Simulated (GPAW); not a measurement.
## Magnetic state of MnS (Browneite) from several starts

A self-consistent run ends on one state, which hangs on the start. Several orders of MnS (Browneite) are started in GPAW and their energies compared.

Program: GPAW 26.7.0. Level of theory: LDA; plane waves with GPAW's PAW setups, scalar-relativistic. Results are calculated unless marked as measured.

## 1. Starting point

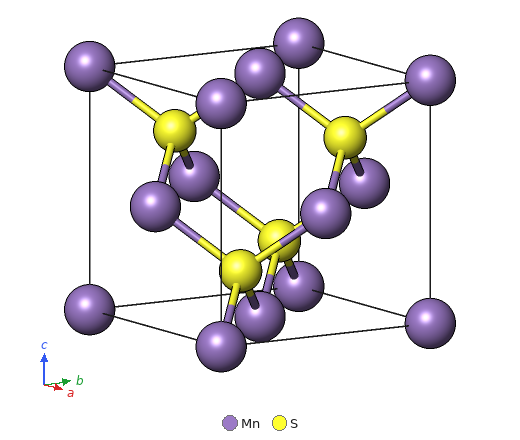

Start, viewed from a free direction; manganese light purple, sulfur yellow. This picture shows the conventional cell, with its axes. Bonds to atoms that aren't drawn are left out. Some periodic images of atoms are drawn too.

Structure file:

```cif
data_structure
_symmetry_space_group_name_H-M 'P 1'
_symmetry_Int_Tables_number 1
_cell_length_a 3.9598
_cell_length_b 3.9598
_cell_length_c 3.9598
_cell_angle_alpha 60.000
_cell_angle_beta 60.000
_cell_angle_gamma 60.000
_cell_volume 43.90
loop_
_atom_site_label
_atom_site_type_symbol
_atom_site_fract_x
_atom_site_fract_y
_atom_site_fract_z
_atom_site_occupancy
Mn1 Mn 0.00000 0.00000 0.00000 1
S2 S 0.25000 0.25000 0.25000 1
```

## 2. Start 1: ferro +

The parallel start comes first: it fits the smallest cell, keeps the most symmetry and shows whether parallel moments form.

The input, order1.py:

```python
import json
import numpy as np
from ase import Atoms
from ase.parallel import paropen, parprint
from gpaw import GPAW

atoms = Atoms(['Mn', 'S'],
    cell=[[0.0, 2.8, 2.8],
         [2.8, 0.0, 2.8],
         [2.8, 2.8, 0.0]],
    scaled_positions=[[0.0, 0.0, 0.0],
         [0.25, 0.25, 0.25]],
    pbc=True,
    magmoms=[4.5, 0.0])
atoms.calc = GPAW(mode={'name': 'pw', 'ecut': 550},
    xc='LDA',
    kpts={'size': (6, 6, 6), 'gamma': True},
    occupations={'name': 'fermi-dirac', 'width': 0.02},
    convergence={'density': 1e-05, 'energy': 1e-05},
    maxiter=200,
    symmetry={'symmorphic': True},
    txt='order1.txt')
e = atoms.get_potential_energy(force_consistent=True)
res = {'free_energy': e, 'energy_sigma0': atoms.get_potential_energy(), 'fermi_energy': atoms.calc.get_fermi_level()}
res['moments'] = atoms.get_magnetic_moments().tolist()
res['total'] = atoms.get_magnetic_moment()
parprint('site moments (muB):', np.round(res['moments'], 3))
parprint(f"total moment: {res['total']:.3f} muB")
parprint(f'free energy: {e:.6f} eV')
atoms.calc.write('order1.gpw')
with paropen('results.json', 'w') as f:
    json.dump(res, f)
```

The run is started by

```bash
$ OMP_NUM_THREADS=1 mpirun -n 2 gpaw python order1.py > order1.log
```

Numbers of over 12 decimals in the logs are rounded to 6 here.

The program printed:

```text
site moments (muB): [4.072 0.079]
total moment: 4.713 muB
free energy: -15.653400 eV

--- order1.txt ---
Input parameters:
  mode=PW(ecut=550),
  convergence={'density': 1e-05, 'energy': 1e-05},
  kpts=MonkhorstPack(size=(6, 6, 6), gamma=True),
  maxiter=200,
  occupations=Occupations(name='fermi-dirac', width=0.02),
  symmetry=Symmetry(),
  xc=XC(name='LDA')

Diagonalizing LCAO Hamiltonian
Converting LCAO to pw mode

           S

       Mn

Atoms  # Å, Bohr magnetons
|   | symbol |        x |        y |        z |    initial magnetic moments |
|---|--------|----------|----------|----------|-----------------------------|
| 0 |     Mn | 0.000000 | 0.000000 | 0.000000 | ( 0.0000,  0.0000,  4.5000) |
| 1 |      S | 1.400000 | 1.400000 | 1.400000 | ( 0.0000,  0.0000,  0.0000) |

Unit cell  # Å
| periodic |        x |        y |        z |  lengths |    angles |
|----------|----------|----------|----------|----------|-----------|
|      yes | 0.000000 | 2.800000 | 2.800000 | 3.959798 | 60.000000 |
|      yes | 2.800000 | 0.000000 | 2.800000 | 3.959798 | 60.000000 |
|      yes | 2.800000 | 2.800000 | 0.000000 | 3.959798 | 60.000000 |

Number of symmetries: 24

BZ-sampling:
  Number of BZ points: 216
  Number of IBZ points: 16

  Monkhorst-Pack size: [6, 6, 6]
  Monkhorst-Pack shift: [0.083333, 0.083333, 0.083333]

K-points  # in reciprocal-cell coordinates
|     |                                coordinates |     weight |
|-----|--------------------------------------------|------------|
|   0 | (  0.00000000,   0.00000000,   0.00000000) | 0.00462963 |
|   1 | (  0.16666667,   0.16666667,   0.00000000) | 0.02777778 |
|   2 | (  0.16666667,   0.16666667,   0.16666667) | 0.03703704 |
|   3 | (  0.33333333,   0.16666667,   0.16666667) | 0.05555556 |
|   4 | (  0.33333333,   0.33333333,  -0.33333333) | 0.05555556 |
|   5 | (  0.33333333,   0.33333333,   0.00000000) | 0.02777778 |
|   6 | (  0.33333333,   0.33333333,   0.16666667) | 0.11111111 |
|   7 | (  0.33333333,   0.33333333,   0.33333333) | 0.03703704 |
|   8 | (  0.50000000,   0.33333333,  -0.33333333) | 0.11111111 |
|   9 | (  0.50000000,   0.33333333,  -0.16666667) | 0.05555556 |
| ... |                                            |            |
|  15 | (  0.50000000,   0.50000000,   0.50000000) | 0.01851852 |

Plane wave coefficients: 1303
Cutoff: 550.0 eV

Spin-components: 2 (collinear spins)
Bands:           17
Projectors:      11
Spin-degeneracy: 1
Datatype:        complex128

Parallelization:
  kpt:    2
  domain: 1
  band:   1

Density:
  Valence electrons: 21.0
  Components: 2
  Grid points: [24 24 24]
  Charge: 0.0  # |e|

Potential:
  Grid points: [24 24 24]

species:
  Mn:
    name:    Manganese
    Z:       25.0
    valence: 15
    core:    10
    charge:  0.0  # [|e|]
    compensation charges:
      type: gauss
      rc: 0.38  # [Å]
      lmax: 2
    cutoffs:
      filter: 2.14  # [Å]
      core: 0.86  # [Å]
    projectors
    | kind |    occ | energy [eV] | rcut [Å] |
    |------|--------|-------------|----------|
    |   3s |  2.000 |     -85.387 |    1.275 |
    |   4s |  2.000 |      -5.282 |    1.275 |
    |   3p |  6.000 |     -54.493 |    1.281 |
    |   4p |  0.000 |      -1.471 |    1.281 |
    |   3d |  5.000 |      -7.009 |    1.138 |
    |    d |        |      20.203 |    1.138 |

    Using partial waves for Mn as LCAO basis

  S:
    name:    Sulfur
    Z:       16.0
    valence: 6
    core:    10
    charge:  0.0  # [|e|]
    compensation charges:
      type: gauss
      rc: 0.24  # [Å]
      lmax: 2
    cutoffs:
      filter: 1.77  # [Å]
      core: 1.66  # [Å]
    projectors
    | kind |    occ | energy [eV] | rcut [Å] |
    |------|--------|-------------|----------|
    |   3s |  2.000 |     -17.278 |    0.974 |
    |   3p |  4.000 |      -7.106 |    0.979 |
    |    s |        |       9.933 |    0.974 |
    |    p |        |      20.105 |    0.979 |
    |    d |        |       0.000 |    0.900 |

    Using partial waves for S as LCAO basis

Reference energy: -42280.055917  # eV

eigensolver:
  PPCG
  Converge bands: occupied
  niter=2

density mixing:
  MSR1-Mixer
  Pratt-step length: 0.05
  Maximum mixing coefficient: 0.75
  Old densities: 10
  SVD Regularization: 0.005
  Good broyden scale: 1.0
  Trust region scale: 1.0
  Backstep threshold: 4.0
  History deletion threshold: 6.0
  Fourier metric: weight=20.0, sigma=0.015

occupation numbers:
  Fermi-Dirac:
    width: 0.0200  # eV

poisson solver:
  ecut: 4400.0  # eV

xc functional:
  name: None

convergence criteria:
- Maximum integral of absolute [dens]ity change: 1e-05 electrons / valence electron
- Maximum [total energy] change in last 3 cyles: 1e-05 eV / valence electron
- Maximum integral of absolute [eigenst]ate change: 4e-08 eV^2 / valence electron
maximum number of iterations: 200

SCF iterations
|iter     |      energy | eigst |  dens |  magmom |
|---------|-------------|-------|-------|---------|
|iter:   1|       0s |  -15.832039 | +0.18 |       |  +4.5039|
|iter:   2|       0s |  -15.801628 | -1.76 | -1.12 |  +4.5194|
|iter:   3|       1s |  -15.648354 | -1.84 | -1.16 |  +4.6410|
|iter:   4|       1s |  -15.653607 | -2.96 | -1.71 |  +4.6796|
|iter:   5|       1s |  -15.652695 | -3.12 | -2.00 |  +4.6938|
|iter:   6|       2s |  -15.652352 | -4.01 | -2.32 |  +4.7070|
|iter:   7|       2s |  -15.652393 | -5.51 | -2.97 |  +4.7116|
|iter:   8|       3s |  -15.652396c| -6.47 | -3.51 |  +4.7128|
|iter:   9|       3s |  -15.652396c| -7.75c| -4.17 |  +4.7128|
|iter:  10|       3s |  -15.652396c| -8.82c| -5.14c|  +4.7128|

Converged in 10 steps
Energy contributions relative to reference atoms: (reference = -42280.055917)

Energy contributions:
  Kinetic:          11.935663
  Coulomb:         -10.806463
  Zero:              0.169867
  External:          0.000000
  Xc:              -16.950459
  Entropy:          -0.002008
  Spinorbit:         0.000000
  ----------------------------
  Free energy:     -15.653400
  Extrapolated:    -15.652396

dipole moment: (-15.400510, -15.400510, -15.400510)  # |e|*Ang

Total magnetic moment: (0.000000, 0.000000, 4.712832)

Local magnetic moments
|        x |        y |        z |
|----------|----------|----------|
| 0.000000 | 0.000000 | 4.071527 |  # Mn   0
| 0.000000 | 0.000000 | 0.079310 |  # S    1

Fermi level: 4.346
Eigenvalues  # (at kpt = [0.000, 0.000, 0.000])
| band index |      eig [eV] | occ [0-1] |      eig [eV] | occ [0-1] |
|------------|---------------|-----------|---------------|-----------|
|          0 |       -76.516 |     1.000 |       -72.178 |     1.000 |
|          1 |       -45.664 |     1.000 |       -41.448 |     1.000 |
|          2 |       -45.664 |     1.000 |       -41.448 |     1.000 |
|          3 |       -45.664 |     1.000 |       -41.448 |     1.000 |
|          4 |        -9.421 |     1.000 |        -9.090 |     1.000 |
|          5 |        -0.310 |     1.000 |         1.147 |     1.000 |
|          6 |        -0.310 |     1.000 |         1.147 |     1.000 |
|          7 |        -0.310 |     1.000 |         1.147 |     1.000 |
|          8 |         1.505 |     1.000 |         5.070 |     0.000 |
|          9 |         1.505 |     1.000 |         5.070 |     0.000 |
|         10 |         4.893 |     0.000 |         6.101 |     0.000 |
|         11 |         4.893 |     0.000 |         7.431 |     0.000 |
|         12 |         4.893 |     0.000 |         7.431 |     0.000 |
|         13 |         5.347 |     0.000 |         7.431 |     0.000 |
|         14 |        10.237 |     0.000 |        11.121 |     0.000 |
|         15 |        10.237 |     0.000 |        11.121 |     0.000 |
|         16 |        10.237 |     0.000 |        11.121 |     0.000 |

No gap
No difference between direct/indirect transitions
```

It took 7.7 s on 2 MPI ranks of Intel Xeon 6975P-C (Granite Rapids), shared host; peak memory 0.38 GiB.

Spin moment in the augmentation sphere by atom:

| atom | spin moment in the augmentation sphere (μB) |
| --- | --- |
| Mn1 | 4.07 |
| S2 | 0.08 |

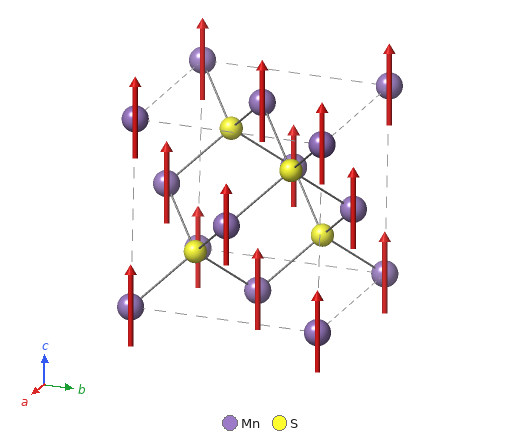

Spin moment in the augmentation sphere as arrows, the longest 4.07 μB. Up and down stand for the sign. Arrows give size and sign along the axis of quantisation, drawn up and down the page. Bonds to atoms that aren't drawn are left out. Some periodic images of atoms are drawn too.

Read from the output:

| Quantity | Value |
| --- | --- |
| magnetization | 4.713 μB |
| final state | ferromagnetic |

After 10 cycles the largest moment stands at 4.07 μB.

## 3. Order 2, typed as antiferro q=(0,1/2,1/2) +-

An opposed order shows whether the pairs that it reverses prefer unlike signs.

The cell is doubled to 4 atoms to hold this order. Its mesh is chosen so that both cells sample the same points.

The input, order2.py:

```python
import json
import numpy as np
from ase import Atoms
from ase.parallel import paropen, parprint
from gpaw import GPAW

atoms = Atoms(['Mn', 'Mn', 'S', 'S'],
    cell=[[0.0, 2.8, 2.8],
         [5.6, 0.0, 5.6],
         [5.6, 2.8, 2.8]],
    scaled_positions=[[0.0, 0.0, 0.0],
         [0.0, 0.5, 0.0],
         [0.25, 0.0, 0.25],
         [0.25, 0.5, 0.25]],
    pbc=True,
    magmoms=[4.5, -4.5, 0.0, 0.0])
atoms.calc = GPAW(mode={'name': 'pw', 'ecut': 550},
    xc='LDA',
    kpts={'size': (6, 3, 6), 'gamma': True},
    occupations={'name': 'fermi-dirac', 'width': 0.02},
    convergence={'density': 1e-05, 'energy': 1e-05},
    maxiter=200,
    symmetry={'symmorphic': True},
    txt='order2.txt')
e = atoms.get_potential_energy(force_consistent=True)
res = {'free_energy': e, 'energy_sigma0': atoms.get_potential_energy(), 'fermi_energy': atoms.calc.get_fermi_level()}
res['moments'] = atoms.get_magnetic_moments().tolist()
res['total'] = atoms.get_magnetic_moment()
parprint('site moments (muB):', np.round(res['moments'], 3))
parprint(f"total moment: {res['total']:.3f} muB")
parprint(f'free energy: {e:.6f} eV')
atoms.calc.write('order2.gpw')
with paropen('results.json', 'w') as f:
    json.dump(res, f)
```

The run is started by

```bash
$ OMP_NUM_THREADS=1 mpirun -n 2 gpaw python order2.py > order2.log
```

The program printed:

```text
UserWarning: The angles between your unit-cell vectors are 30.0, 54.7 and 60.0 degrees.  Results may be wrong!  Please Niggli-reduce your unit-cell so that the angles are closer to 90 degrees:

  from ase.build import niggli_reduce
  niggli_reduce(atoms)

UserWarning: The angles between your unit-cell vectors are 30.0, 54.7 and 60.0 degrees.  Results may be wrong!  Please Niggli-reduce your unit-cell so that the angles are closer to 90 degrees:

  from ase.build import niggli_reduce
  niggli_reduce(atoms)

UserWarning: Initial realspace grid (24,45,40) inconsistent with symmetries.
UserWarning: Initial realspace grid (24,45,40) inconsistent with symmetries.
UserWarning: Using symmetrized grid: (45,45,45).

UserWarning: Using symmetrized grid: (45,45,45).

site moments (muB): [ 3.917 -3.917 -0.    -0.   ]
total moment: -0.000 muB
free energy: -31.945595 eV

--- order2.txt ---
Input parameters:
  mode=PW(ecut=550),
  convergence={'density': 1e-05, 'energy': 1e-05},
  kpts=MonkhorstPack(size=(6, 3, 6), gamma=True),
  maxiter=200,
  occupations=Occupations(name='fermi-dirac', width=0.02),
  symmetry=Symmetry(),
  xc=XC(name='LDA')

Diagonalizing LCAO Hamiltonian
Converting LCAO to pw mode

                  S

              Mn
           S

       Mn

Atoms  # Å, Bohr magnetons
|   | symbol |        x |        y |        z |    initial magnetic moments |
|---|--------|----------|----------|----------|-----------------------------|
| 0 |     Mn | 0.000000 | 0.000000 | 0.000000 | ( 0.0000,  0.0000,  4.5000) |
| 1 |     Mn | 2.800000 | 0.000000 | 2.800000 | ( 0.0000,  0.0000, -4.5000) |
| 2 |      S | 1.400000 | 1.400000 | 1.400000 | ( 0.0000,  0.0000,  0.0000) |
| 3 |      S | 4.200000 | 1.400000 | 4.200000 | ( 0.0000,  0.0000,  0.0000) |

Unit cell  # Å
| periodic |        x |        y |        z |  lengths |    angles |
|----------|----------|----------|----------|----------|-----------|
|      yes | 0.000000 | 2.800000 | 2.800000 | 3.959798 | 30.000000 |
|      yes | 5.600000 | 0.000000 | 5.600000 | 7.919596 | 54.735610 |
|      yes | 5.600000 | 2.800000 | 2.800000 | 6.858571 | 60.000000 |

Number of symmetries: 2

BZ-sampling:
  Number of BZ points: 108
  Number of IBZ points: 34

  Monkhorst-Pack size: [6, 3, 6]
  Monkhorst-Pack shift: [0.083333, 0.0, 0.083333]

Plane wave coefficients: 2596
Cutoff: 550.0 eV

Spin-components: 2 (collinear spins)
Bands:           30
Projectors:      22
Spin-degeneracy: 1
Datatype:        complex128

Parallelization:
  kpt:    2
  domain: 1
  band:   1

Density:
  Valence electrons: 42.0
  Components: 2
  Grid points: [45 45 45]
  Charge: 0.0  # |e|

Potential:
  Grid points: [45 45 45]

[... setups left out ...]
Reference energy: -84560.111835  # eV

eigensolver:
  PPCG
  Converge bands: occupied
  niter=2

density mixing:
  MSR1-Mixer
  Pratt-step length: 0.05
  Maximum mixing coefficient: 0.75
  Old densities: 10
  SVD Regularization: 0.005
  Good broyden scale: 1.0
  Trust region scale: 1.0
  Backstep threshold: 4.0
  History deletion threshold: 6.0
  Fourier metric: weight=20.0, sigma=0.015

occupation numbers:
  Fermi-Dirac:
    width: 0.0200  # eV

poisson solver:
  ecut: 4400.0  # eV

xc functional:
  name: None

convergence criteria:
- Maximum integral of absolute [dens]ity change: 1e-05 electrons / valence electron
- Maximum [total energy] change in last 3 cyles: 1e-05 eV / valence electron
- Maximum integral of absolute [eigenst]ate change: 4e-08 eV^2 / valence electron
maximum number of iterations: 200

SCF iterations
|iter     |      energy | eigst |  dens |  magmom |
|---------|-------------|-------|-------|---------|
|iter:   1|       0s |  -32.286617 | +0.22 |       |  +0.0000|
|iter:   2|       8s |  -32.235219 | -1.40 | -1.14 |  +0.0000|
|iter:   3|      16s |  -31.933792 | -1.66 | -1.18 |  +0.0000|
|iter:   4|      25s |  -31.942984 | -2.55 | -1.65 |  +0.0000|
|iter:   5|      33s |  -31.946763 | -3.37 | -2.11 |  +0.0000|
|iter:   6|      42s |  -31.945475 | -3.71 | -2.36 |  +0.0000|
|iter:   7|      50s |  -31.945867 | -4.56 | -2.86 |  +0.0000|
|iter:   8|      58s |  -31.945591c| -4.87 | -2.89 |  -0.0000|
|iter:   9|      67s |  -31.945595c| -6.53 | -3.66 |  -0.0000|
|iter:  10|      76s |  -31.945595c| -7.64c| -4.05 |  -0.0000|
|iter:  11|      80s |  -31.945595c| -8.20c| -4.93 |  -0.0000|
|iter:  12|      84s |  -31.945595c| -8.32c| -5.30c|  -0.0000|

Converged in 12 steps
Energy contributions relative to reference atoms: (reference = -84560.111835)

Energy contributions:
  Kinetic:          17.538932
  Coulomb:         -16.675977
  Zero:              0.358910
  External:          0.000000
  Xc:              -33.167461
  Entropy:          -0.000000
  Spinorbit:         0.000000
  ----------------------------
  Free energy:     -31.945595
  Extrapolated:    -31.945595

dipole moment: (-61.094881, -30.702110, -61.094881)  # |e|*Ang

Total magnetic moment: (0.000000, 0.000000, -0.000000)

Local magnetic moments
|        x |        y |         z |
|----------|----------|-----------|
| 0.000000 | 0.000000 |  3.917111 |  # Mn   0
| 0.000000 | 0.000000 | -3.917108 |  # Mn   1
| 0.000000 | 0.000000 | -0.000001 |  # S    2
| 0.000000 | 0.000000 | -0.000001 |  # S    3

Fermi level: 4.172
Eigenvalues  # (at kpt = [0.000, 0.000, 0.000])
| band index |      eig [eV] | occ [0-1] |      eig [eV] | occ [0-1] |
|------------|---------------|-----------|---------------|-----------|
|          0 |       -76.390 |     1.000 |       -76.390 |     1.000 |
|        ... |               |           |               |           |
|         13 |         0.210 |     1.000 |         0.210 |     1.000 |
|         14 |         0.980 |     1.000 |         0.980 |     1.000 |
|         15 |         0.980 |     1.000 |         0.980 |     1.000 |
|         16 |         1.761 |     1.000 |         1.761 |     1.000 |
|         17 |         1.881 |     1.000 |         1.881 |     1.000 |
|         18 |         2.837 |     1.000 |         2.837 |     1.000 |
|         19 |         3.558 |     1.000 |         3.558 |     1.000 |
|         20 |         3.558 |     1.000 |         3.558 |     1.000 |
|         21 |         4.967 |     0.000 |         4.967 |     0.000 |
|         22 |         5.257 |     0.000 |         5.257 |     0.000 |
|         23 |         5.728 |     0.000 |         5.728 |     0.000 |
|         24 |         6.207 |     0.000 |         6.207 |     0.000 |
|         25 |         6.797 |     0.000 |         6.797 |     0.000 |
|         26 |         6.797 |     0.000 |         6.797 |     0.000 |
|         27 |         8.331 |     0.000 |         8.331 |     0.000 |
|         28 |         9.525 |     0.000 |         9.525 |     0.000 |
|         29 |        10.663 |     0.000 |        10.663 |     0.000 |

Gap: 1.074 eV
Transition (v -> c):
  (s=0, k=2, n=20, [0.17, -0.33, -0.33]) -> (s=0, k=12, n=21, [0.33, -0.33, 0.33])
Direct/indirect transitions are different
Direct gap: 1.409 eV
Transition at: (s=0, k=0, n=20, [0.00, 0.00, 0.00])
```

Wall time 1.7 min (2 MPI ranks); peak memory 0.87 GiB; 3.4 min of CPU time.

The program warns that the cell vectors are strongly skewed. A reduced cell would be the safer input.

Spin moment in the augmentation sphere by atom:

| atom | spin moment in the augmentation sphere (μB) |
| --- | --- |
| Mn1 | 3.92 |
| Mn2 | -3.92 |
| S3 | 0.00 |
| S4 | 0.00 |

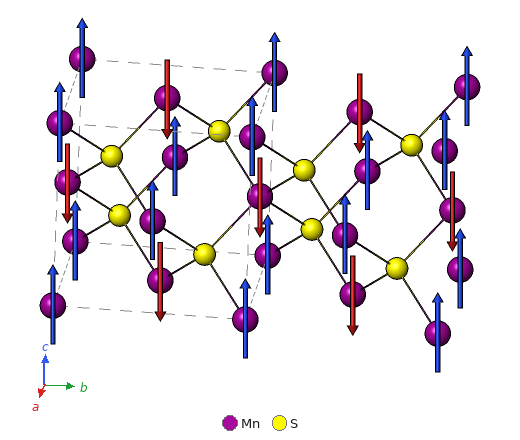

Spin moment in the augmentation sphere as arrows, the longest 3.92 μB. Up and down stand for the sign. Arrows give size and sign along the axis of quantisation, drawn up and down the page. The two directions have two colours. Bonds to atoms that aren't drawn are left out. 1×2×1 conventional cells are drawn. Some periodic images of atoms are drawn too.

Numbers from this step:

* magnetization: 0 μB
* final state: antiferromagnetic

It lies 319 meV a seeded atom under the first start, and its largest moment is 3.92 μB against 4.07 μB.

[end of part 1 of 2]

[Logs and program files are shortened in this print: banners, set-up blocks, solver, clock and traceback lines can be left out without a mark of their own.]

[Logs are printed without paths, hosts, clocks, repeated set-up lines and the standing remarks that a program may print on its own settings, such as how far it seeks lower states.]

[Hosts, paths, dates, database ids (printed as entryN), source tags and the programs' standing remarks are cut or masked in the printed files.]

[Where a cell is said to come from a database of computed structures, the database is the Materials Project.]
